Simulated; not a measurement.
# Run report: BiTeBr (charge +0.1), single-point calculation

The run: single-point calculation of BiTeBr (P3m1, 3 atoms in the cell, total charge +0.1). Method and program: DFT PBE, scalar-relativistic, plane waves, PAW, no spin polarisation.

The structure derives from a Materials Project entry. Figures and captions count atoms from 1; the log counts them from 0 in places.

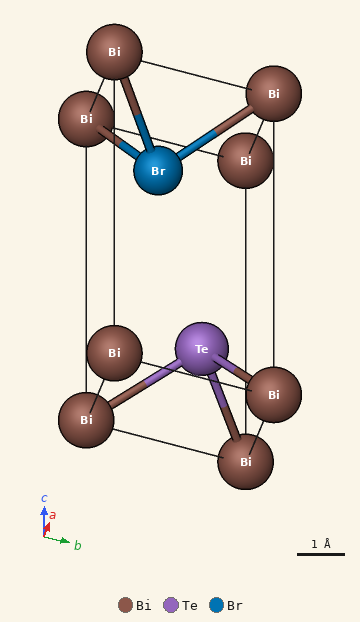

The structure (ball-and-stick view of the cell of the calculation, seen at an oblique angle). Near neighbours in the crystal (not all of them lie inside the picture): Bi has 3 Br at 3.11 Å and 3 Te at 3.03 Å; Te has 3 Bi at 3.03 Å; Br has 3 Bi at 3.11 Å.

## Input file
```yaml
crystal:
  lattice:
    - [4.3096251506, 0.0, 0.0]
    - [-2.1548125753, 3.7322448612, 0.0]
    - [0.0, 0.0, 6.80777322]
  atoms:
    - { symbol: Bi, position: [0.0, 0.0, 0.00614795] }
    - { symbol: Te, position: [0.33333333, 0.66666667, 0.26093199] }
    - { symbol: Br, position: [0.66666667, 0.33333333, 0.73292006] }
total_charge: 0.1
basis:
  ecutwfc: 420
  fft_grid_basis: typed
kpoints:
  mp_grid: { grid: [9, 9, 4] }
hamiltonian:
  xc: pbe
  pseudopotentials: { kind: paw }
scf:
  occupations: { method: gaussian, width: 0.05 }
output:
  forces: true
  stress: true
  eigenvalues: true
  bader: true
  write_density: true
  volumetric_format: npy
```

Run on 1 thread of Arm Neoverse N1, 98 GiB of memory available, shared host.

Launch command:
```bash
dft run input.yaml --threads 1 --pin off --max-ram 2560MiB --backend cpu --events-out ev --progress --plain --runs-dir out
```

## Output
```
Engine: dft, aarch64-unknown-linux-gnu
Pseudopotentials: kind: paw
Pseudopotential: Bi, paw, valence charge 15, recommended cutoff 420 eV (normal), Bi.paw
Pseudopotential: Te, paw, valence charge 16, recommended cutoff 420 eV (normal), Te.paw
Pseudopotential: Br, paw, valence charge 7, recommended cutoff 420 eV (normal), Br.paw
Functional definition: PBE
  parameter kappa = 0.804
  parameter beta = 0.06672455060314922
  exchange = pbe_x(kappa = kappa, mu = beta*pi^2/3)
  correlation = pbe_c(beta = beta)
Crystal: 3 atoms, lattice volume = 109.500 Å³
Basis set: ecut = 420 eV, 2153 PW (Γ), exchange–correlation on 60×60×96 points (8 copies of the dense FFT grid, shifted against one another)
Bands: 23, of which v1, the nominal top of the filled ones, is band 19 counted from 1 (18 counted from 0)
Symmetry: 6 space group operations
Space group: P3m1 (ITA 156), of the structure as read, at distance tolerance 4.8e-5 Å
k-points: 43 of 324 (time reversal used)
Non-local potential: Bi, projectors of the file, l = 0: 2, l = 1: 2, l = 2: 2, l = 3: 2
Non-local potential: Te, projectors of the file, l = 0: 2, l = 1: 2, l = 2: 2, l = 3: 2
Non-local potential: Br, projectors of the file, l = 0: 2, l = 1: 2, l = 2: 2
PAW form: soft (Blöchl's): semilocal exchange-correlation on the pseudo side does not see the compensation charge
PAW one-centre angular grid: Bi, 590 points (default); XC on 64 Gauss nodes
PAW one-centre angular grid: Te, 590 points (default); XC on 64 Gauss nodes
PAW one-centre angular grid: Br, 110 points (default); XC on 64 Gauss nodes
Initial density: superposition of atomic densities (neutral atoms scaled as one to the charged cell's electrons: chi_scale 0, normalization atom), corrected by the library's trained network
Initial wavefunctions: pseudopotential atomic-orbital guess
Functional: x = pbe(κ = 0.804, μ = 0.2195149727645171), c = pbe(β = 0.06672455060314922)
SCF iter   1: F=—  HF=-22161.767904 eV  |F-HF|=—  |Δ(HF+E_count)|=         —  Δρ=4.58e-3  dr2=3.09e-2  ethr=1.77e-3  ⟨swp⟩=7.2  Hψ=5138  notcnv=0
preconditioner: auto → LDOS  [metal: Δε(μ)=0.049 eV  Ē_g=8.769 eV  σ=0.050 eV  W_gap=0.43  n_scr=22 (ndim 8)  ℏωp=15.0 eV  f_vac=0.073  D(μ)=1.19/eV (n_scr^D=2)  β→1.0]
SCF iter   2: F=—  HF=-22161.760264 eV  |F-HF|=—  |Δ(HF+E_count)|=   7.64e-3  Δρ=3.35e-3  dr2=1.46e-2  ethr=8.14e-5  ⟨swp⟩=3.0  Hψ=2501  notcnv=0
SCF iter   3: F=—  HF=-22161.753995 eV  |F-HF|=—  |Δ(HF+E_count)|=   6.27e-3  Δρ=4.73e-4  dr2=6.08e-4  ethr=3.85e-5  ⟨swp⟩=2.0  Hψ=1979  notcnv=0
SCF iter   4: F=—  HF=-22161.753894 eV  |F-HF|=—  |Δ(HF+E_count)|=   1.01e-4  Δρ=2.00e-4  dr2=7.61e-5  ethr=1.60e-6  ⟨swp⟩=2.0  Hψ=1718  notcnv=0
SCF iter   5: F=—  HF=-22161.753896 eV  |F-HF|=—  |Δ(HF+E_count)|=   1.90e-6  Δρ=5.58e-5  dr2=3.81e-6  ethr=2.01e-7  ⟨swp⟩=3.0  Hψ=1810  notcnv=0
SCF iter   6: F=—  HF=-22161.753897 eV  |F-HF|=—  |Δ(HF+E_count)|=   8.30e-7  Δρ=1.35e-5  dr2=3.09e-7  ethr=1.01e-8  ⟨swp⟩=2.0  Hψ=1804  notcnv=0
SCF iter   7: F=-22161.753897 eV  HF=-22161.753897 eV  |F-HF|=1.28e-9  |Δ(HF+E_count)|=   1.58e-8  Δρ=2.22e-6  dr2=5.43e-9  ethr=2.64e-10  ⟨swp⟩=7.1  Hψ=4781  notcnv=0
SCF 1 converged in 7 iterations: F = -22161.753897 eV  dr2 = 5.43e-9
  greatest PAW one-centre occupation: 0.998 electrons in one spin orbital (limit 2), on the Te atom at site 1 (counted from 0), in its partial waves of l = 2
SCF converged after 7 iterations
Free energy (F): -22161.753897 eV
Harris-Foulkes:  -22161.753897 eV  (|F-HF|=1.28e-9)
Internal energy: -22161.752480 eV  (E = F + TS)
E sigma→0 (E₀):  -22161.753189 eV
Entropy (-TS):   -0.001417 eV (-0.472 meV/atom)
Fermi energy:    5.466735 eV
--- Per-component energies (eV) ---
  E_band       = -464.263762
  E_kinetic    = 612.453233
  E_local      = -3797.610203  (includes V_loc(G=0)·N_el)
  E_nonlocal   = 321.404125
  E_hartree    = 1713.392880
  E_xc         = -538.711114
  E_vxc        = -349.887587  (∫ρ·V_xc dr)
  E_paw        = -17571.692290  (= ΣΔE_a)
  E_vpaw       = -677.408952  (= ΣTr[D̂ρ^β])
  E_aug_tail   = -0.000622  (compensation charges beyond the density's cutoff)
  E_ewald      = -2900.988489
  E_smearing   = -0.001417  (= −TS)
  E_closure    = 0.000000  (closes the sum)
  E_deformation_potential = 1.138752  (in the stress; not in F)
  Σ components = -22161.753897   (vs F -22161.753897, Δ=0.00e0)
--- Forces (eV/Å), atoms counted from 1 ---
  atom   1  Bi     0.00000000    -0.00000000    -0.03532301
  atom   2  Te     0.00000000     0.00000000     0.11279620
  atom   3  Br    -0.00000000     0.00000000    -0.07750069
  max |Σ_I F_I| component: 2.75e-5 eV/Å
--- Stress (GPa, compression-positive) ---
        0.648317       0.000000       0.000000
        0.000000       0.648317      -0.000000
        0.000000      -0.000000       0.774840
  P = ⅓ Tr σ = 0.6905 GPa (6.905 kbar)
--- Band table (eV; the first three rows and the last of 43) ---
  k-point 0: bands = ["-30.3317", "-30.3317", "-30.3240", "-30.3240", "-30.3201", "-16.9694", "-16.9694", "-16.9648", "-16.9578", "-16.9578", "-8.7085", "-6.2209", "-2.6717", "3.7528", "3.8709", "3.8709", "4.8942", "5.0533", "5.0533", "7.2566", "8.0574", "8.0574", "12.0113"]
  k-point 1: bands = ["-30.3316", "-30.3316", "-30.3240", "-30.3240", "-30.3201", "-16.9694", "-16.9694", "-16.9648", "-16.9578", "-16.9578", "-8.6957", "-6.2720", "-2.5782", "3.4330", "3.8604", "3.8604", "5.0953", "5.0953", "5.2565", "7.0908", "7.9701", "7.9701", "12.1314"]
  k-point 2: bands = ["-30.3316", "-30.3316", "-30.3240", "-30.3240", "-30.3201", "-16.9694", "-16.9694", "-16.9647", "-16.9578", "-16.9578", "-8.6826", "-6.3220", "-2.4839", "3.1912", "3.8503", "3.8503", "5.1384", "5.1384", "5.5777", "6.8898", "7.8837", "7.8837", "11.9720"]
  k-point 42: bands = ["-30.3310", "-30.3308", "-30.3242", "-30.3241", "-30.3193", "-16.9741", "-16.9700", "-16.9570", "-16.9569", "-16.9550", "-8.2987", "-4.6369", "-4.3148", "1.7654", "2.1203", "2.2463", "4.4028", "4.7975", "5.1514", "7.9326", "8.7963", "9.1739", "12.8671"]
--- Bader charges: 3 sites ---
  site symbol  charge [e]  shift [e]
     0     Bi      0.9595     0.0000
     1     Te     -0.3232     0.0000
     2     Br     -0.5363     0.0000
  estimated error of the sums over rays = 5.4e-4 e
```

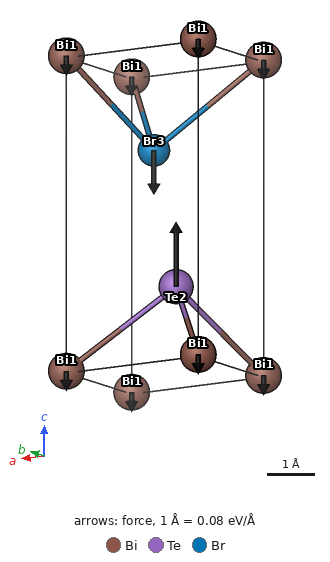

Forces on the atoms as black arrows (ball-and-stick view of the cell of the calculation, seen at an oblique angle; atoms are numbered from 1 in the order of the input). The largest act on Te2 (0.11 eV/Å); Br3 (0.08 eV/Å); Bi1 (0.04 eV/Å). The geometry is not a stationary point of this energy.

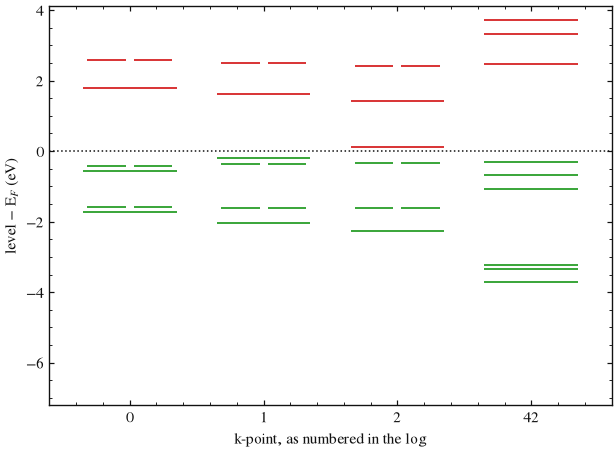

Kohn–Sham levels near the Fermi level (dotted) at the few k-points that the log prints; levels within 0.02 eV of each other stand side by side. The system is metallic on the full mesh.

## Key numbers

| quantity | value |
| --- | --- |
| outcome | converged |
| space group (tolerance 0.01 Å) | P3m1 (156) |
| electrons treated | 37.900 |
| free energy | −22161.7539 eV |
| Fermi energy | 5.467 eV |
| gap on the k-point mesh | none (metallic) |
| pressure | 0.69 GPa |
| largest force (length of the vector) | 0.113 eV/Å |
| wall time | 41 s |
| peak memory | 0.38 GiB |

Spin–orbit coupling is left out, which matters for Bi.
